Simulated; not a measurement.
## Single-point calculation, with input and output: GaSb (part 1 of 2)

The run: single-point calculation of GaSb (P6₃mc, 48 atoms in the cell). Method and program: DFT PBE, scalar-relativistic, plane waves, PAW, no spin polarisation.

The structure derives from a Materials Project entry.

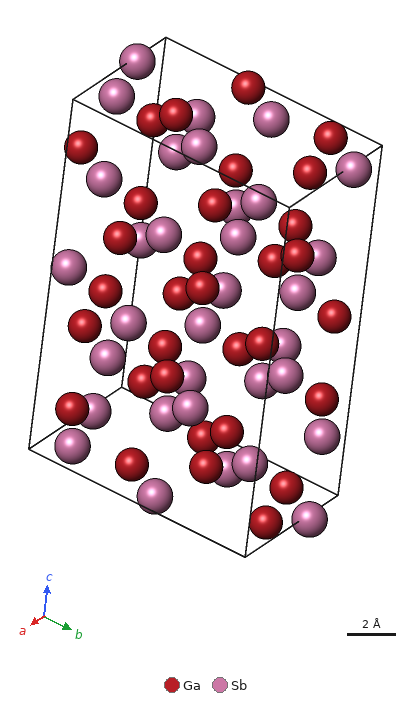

*The structure as given in the input (spheres-only view of the cell of the calculation, seen slightly off an axis). An atom can appear more than once, as a periodic image.*

### Input file
```yaml
crystal:
  lattice:
    - [6.480779, -3.741679, 7.132965]
    - [-6.480779, 3.741679, 7.132965]
    - [-6.480779, -11.225038, -7.132964]
  atoms:
    - { symbol: Ga, position: [0.083675, 0.417008, 0.0] }
    - { symbol: Ga, position: [0.583675, 0.917008, 0.0] }
    - { symbol: Ga, position: [0.750341, 0.583674, 0.833333] }
    - { symbol: Ga, position: [0.250341, 0.083674, 0.833333] }
    - { symbol: Ga, position: [0.417009, 0.750342, 0.666667] }
    - { symbol: Ga, position: [0.917009, 0.250342, 0.666667] }
    - { symbol: Ga, position: [0.083675, 0.917008, 0.5] }
    - { symbol: Ga, position: [0.583675, 0.417008, 0.5] }
    - { symbol: Ga, position: [0.750341, 0.083674, 0.333333] }
    - { symbol: Ga, position: [0.250341, 0.583674, 0.333333] }
    - { symbol: Ga, position: [0.417009, 0.250342, 0.166667] }
    - { symbol: Ga, position: [0.917009, 0.750342, 0.166667] }
    - { symbol: Ga, position: [0.167008, 0.833675, 0.0] }
    - { symbol: Ga, position: [0.667008, 0.333675, 0.0] }
    - { symbol: Ga, position: [0.833674, 0.000341, 0.833333] }
    - { symbol: Ga, position: [0.333674, 0.500341, 0.833333] }
    - { symbol: Ga, position: [0.500342, 0.167009, 0.666667] }
    - { symbol: Ga, position: [0.000342, 0.667009, 0.666667] }
    - { symbol: Ga, position: [0.167008, 0.333675, 0.5] }
    - { symbol: Ga, position: [0.667008, 0.833675, 0.5] }
    - { symbol: Ga, position: [0.833674, 0.500341, 0.333333] }
    - { symbol: Ga, position: [0.333674, 0.000341, 0.333333] }
    - { symbol: Ga, position: [0.500342, 0.667009, 0.166667] }
    - { symbol: Ga, position: [0.000342, 0.167009, 0.166667] }
    - { symbol: Sb, position: [0.270442, 0.603775, 0.0] }
    - { symbol: Sb, position: [0.770442, 0.103775, 0.0] }
    - { symbol: Sb, position: [0.937108, 0.770441, 0.833333] }
    - { symbol: Sb, position: [0.437108, 0.270441, 0.833333] }
    - { symbol: Sb, position: [0.603776, 0.937109, 0.666667] }
    - { symbol: Sb, position: [0.103776, 0.437109, 0.666667] }
    - { symbol: Sb, position: [0.270442, 0.103775, 0.5] }
    - { symbol: Sb, position: [0.770442, 0.603775, 0.5] }
    - { symbol: Sb, position: [0.937108, 0.270441, 0.333333] }
    - { symbol: Sb, position: [0.437108, 0.770441, 0.333333] }
    - { symbol: Sb, position: [0.603776, 0.437109, 0.166667] }
    - { symbol: Sb, position: [0.103776, 0.937109, 0.166667] }
    - { symbol: Sb, position: [0.353775, 0.020442, 0.0] }
    - { symbol: Sb, position: [0.853775, 0.520442, 0.0] }
    - { symbol: Sb, position: [0.020441, 0.187108, 0.833333] }
    - { symbol: Sb, position: [0.520441, 0.687108, 0.833333] }
    - { symbol: Sb, position: [0.687109, 0.353776, 0.666667] }
    - { symbol: Sb, position: [0.187109, 0.853776, 0.666667] }
    - { symbol: Sb, position: [0.353775, 0.520442, 0.5] }
    - { symbol: Sb, position: [0.853775, 0.020442, 0.5] }
    - { symbol: Sb, position: [0.020441, 0.687108, 0.333333] }
    - { symbol: Sb, position: [0.520441, 0.187108, 0.333333] }
    - { symbol: Sb, position: [0.687109, 0.853776, 0.166667] }
    - { symbol: Sb, position: [0.187109, 0.353776, 0.166667] }
basis:
  ecutwfc: 420
  fft_grid_basis: typed
kpoints:
  mp_grid: { grid: [1, 1, 1] }
hamiltonian:
  xc: pbe
  pseudopotentials: { kind: paw }
scf:
  occupations: { method: gaussian, width: 0.05 }
output:
  forces: true
  stress: false
  eigenvalues: true
  bader: false
  write_density: true
  volumetric_format: npy
```

Run on 8 threads of Arm Neoverse V2, 24 GiB of memory available, shared host.

Command:
```bash
dft run input.yaml --threads 8 --pin off --max-ram 16384MiB --backend cpu --events-out ev --progress --plain --runs-dir out
```

### Output
```
Warning: the atoms were moved onto the symmetric positions of the space group found under crystal.symmetry.tolerance 1.0e-5 (fractional; no operation is sought that the atoms, as they stand in a round, miss by more than twice it, and no atom is moved by as much as it), and the run uses the moved positions. Before a round's move an operation carried an atom to 1.67e-5 Å from where it should land, the largest such distance. Atom 2 (counting from 0) moved farthest, by 8.34e-6 Å; the longest move in fractions of the cell, of whichever atom, is 0.10 of the tolerance, in 1 round. To run the atoms as typed, lower crystal.symmetry.tolerance until the operations that they miss are no longer found, or set crystal.symmetry.detect: false (a key that needs symmetry detection or time reversal refuses this as the deck is read). The positions used, in the order of the run's atom list: position: [0.083675, 0.417008, 0.0]; position: [0.583675, 0.917008, 0.0]; position: [0.7503416666666667, 0.5836746666666667, 0.8333333333333334]; position: [0.2503416666666667, 0.08367466666666666, 0.8333333333333334]; position: [0.41700833333333337, 0.7503413333333333, 0.6666666666666666]; position: [0.9170083333333333, 0.25034133333333336, 0.6666666666666666]; position: [0.083675, 0.917008, 0.5]; position: [0.583675, 0.417008, 0.5]; position: [0.7503416666666667, 0.08367466666666666, 0.3333333333333333]; position: [0.2503416666666667, 0.5836746666666667, 0.3333333333333333]; position: [0.41700833333333337, 0.25034133333333336, 0.16666666666666666]; position: [0.9170083333333333, 0.7503413333333333, 0.16666666666666666]; position: [0.167008, 0.833675, 0.0]; position: [0.667008, 0.333675, 0.0]; position: [0.8336746666666667, 0.0003416666666666814, 0.8333333333333334]; position: [0.3336746666666667, 0.5003416666666667, 0.8333333333333334]; position: [0.5003413333333333, 0.16700833333333334, 0.6666666666666666]; position: [0.00034133333333334187, 0.6670083333333333, 0.6666666666666666]; position: [0.167008, 0.333675, 0.5]; position: [0.667008, 0.833675, 0.5]; position: [0.8336746666666667, 0.5003416666666667, 0.3333333333333333]; position: [0.3336746666666667, 0.0003416666666666814, 0.3333333333333333]; position: [0.5003413333333333, 0.6670083333333333, 0.16666666666666666]; position: [0.00034133333333334187, 0.16700833333333334, 0.16666666666666666]; position: [0.270442, 0.603775, 0.0]; position: [0.770442, 0.103775, 0.0]; position: [0.9371086666666667, 0.7704416666666667, 0.8333333333333334]; position: [0.43710866666666665, 0.2704416666666667, 0.8333333333333334]; position: [0.6037753333333333, 0.9371083333333333, 0.6666666666666666]; position: [0.10377533333333333, 0.4371083333333333, 0.6666666666666666]; position: [0.270442, 0.103775, 0.5]; position: [0.770442, 0.603775, 0.5]; position: [0.9371086666666667, 0.2704416666666667, 0.3333333333333333]; position: [0.43710866666666665, 0.7704416666666667, 0.3333333333333333]; position: [0.6037753333333333, 0.4371083333333333, 0.16666666666666666]; position: [0.10377533333333333, 0.9371083333333333, 0.16666666666666666]; position: [0.353775, 0.020442, 0.0]; position: [0.853775, 0.520442, 0.0]; position: [0.02044166666666667, 0.18710866666666665, 0.8333333333333334]; position: [0.5204416666666667, 0.6871086666666667, 0.8333333333333334]; position: [0.6871083333333333, 0.35377533333333333, 0.6666666666666666]; position: [0.18710833333333332, 0.8537753333333333, 0.6666666666666666]; position: [0.353775, 0.520442, 0.5]; position: [0.853775, 0.020442, 0.5]; position: [0.02044166666666667, 0.6871086666666667, 0.3333333333333333]; position: [0.5204416666666667, 0.18710866666666665, 0.3333333333333333]; position: [0.6871083333333333, 0.8537753333333333, 0.16666666666666666]; position: [0.18710833333333332, 0.35377533333333333, 0.16666666666666666]; The lattice was moved too: crystal.lattice keeps the space group found at crystal.symmetry.tolerance 1.0e-5 only nearly: the operation that it misses by the most changes a squared length by the fraction 2.18e-7. The run uses the lattice that is a stretch of the typed one, with no rotation, onto the one that keeps every operation to a double's rounding (on a very oblique basis the stretch itself rounds by more); the deck's lattice vector that moved farthest moved by 7.59e-7 Å. To run the lattice as typed, set crystal.symmetry.tolerance under 1.54e-7, the least fraction by which an operation that the lattice misses changes a squared length (the same key also sets how far an atom may lie from its image, so lowering it can lose operations that the atoms keep only within it), or set crystal.symmetry.detect: false, as for the atoms. crystal.lattice made exact, in Å and degrees: [[6.480778993151402, -3.74167901186212, 7.132965], [-6.480778717992939, 3.7416794884506013, 7.13296499999999], [-6.480778704295728, -11.22503848845062, -7.1329644999999955]]. Pasted over the deck's crystal.lattice, beside positions in fractional coordinates, it runs the same cell (given as lengths and angles, that cell in the form's own orientation, a rigid turn of the misfit's size from the one run here, for which a checkpoint.post_process_only pass over this run's state can be refused: where this run relaxes nothing, give such a pass this deck's own crystal.lattice, as typed; behind a relaxation, as crystal.lattice, the state's own cell, identity.cell in its checkpoint.json), and a matrix so pasted ends this notice, except on a very skew basis of the lattice, where the rounding of the pasted numbers themselves can read as a misfit: the cell is then moved again, and that move is told again. The lattice as run is in this notice's lattice.as_run_ang field (Run.prep()["deck_notices"] in Python, the deck_notice line of an events file, deck_notices of dft run --dry-run=json, or deck_notices in record.json in the deck's checkpoint.write directory).
Engine: dft, aarch64-unknown-linux-gnu
Pseudopotentials: kind: paw
Pseudopotential: Ga, paw, valence charge 13, recommended cutoff 420 eV (normal), Ga.paw
Pseudopotential: Sb, paw, valence charge 15, recommended cutoff 420 eV (normal), Sb.paw
Functional definition: PBE
  parameter kappa = 0.804
  parameter beta = 0.06672455060314922
  exchange = pbe_x(kappa = kappa, mu = beta*pi^2/3)
  correlation = pbe_c(beta = beta)
Crystal: 48 atoms, lattice volume = 1383.738 Å³
Basis set: ecut = 420 eV, 27057 PW (Γ), exchange–correlation on 144×144×200 points (8 copies of the dense FFT grid, shifted against one another)
Bands: 404, of which v1, the nominal top of the filled ones, is band 336 counted from 1 (335 counted from 0)
Symmetry: 48 space group operations
Space group: P63mc (ITA 186), of the structure as read, at distance tolerance 1.1e-4 Å
k-points: 1
Non-local potential: Ga, projectors of the file, l = 0: 2, l = 1: 2, l = 2: 3, l = 3: 1
Non-local potential: Sb, projectors of the file, l = 0: 2, l = 1: 2, l = 2: 2, l = 3: 2
PAW form: soft (Blöchl's): semilocal exchange-correlation on the pseudo side does not see the compensation charge
PAW one-centre angular grid: Ga, 590 points (default); XC on 64 Gauss nodes
PAW one-centre angular grid: Sb, 590 points (default); XC on 64 Gauss nodes
Initial density: superposition of atomic densities (neutral atoms: chi_scale 0, normalization atom), corrected by the library's trained network
Initial wavefunctions: pseudopotential atomic-orbital guess
Functional: x = pbe(κ = 0.804, μ = 0.2195149727645171), c = pbe(β = 0.06672455060314922)
```

The run behind this (48 atoms in its input) took 7.4 s of wall time on 8 threads of Arm Neoverse V2. The machine was shared, so the time is rough. The program was a development build.
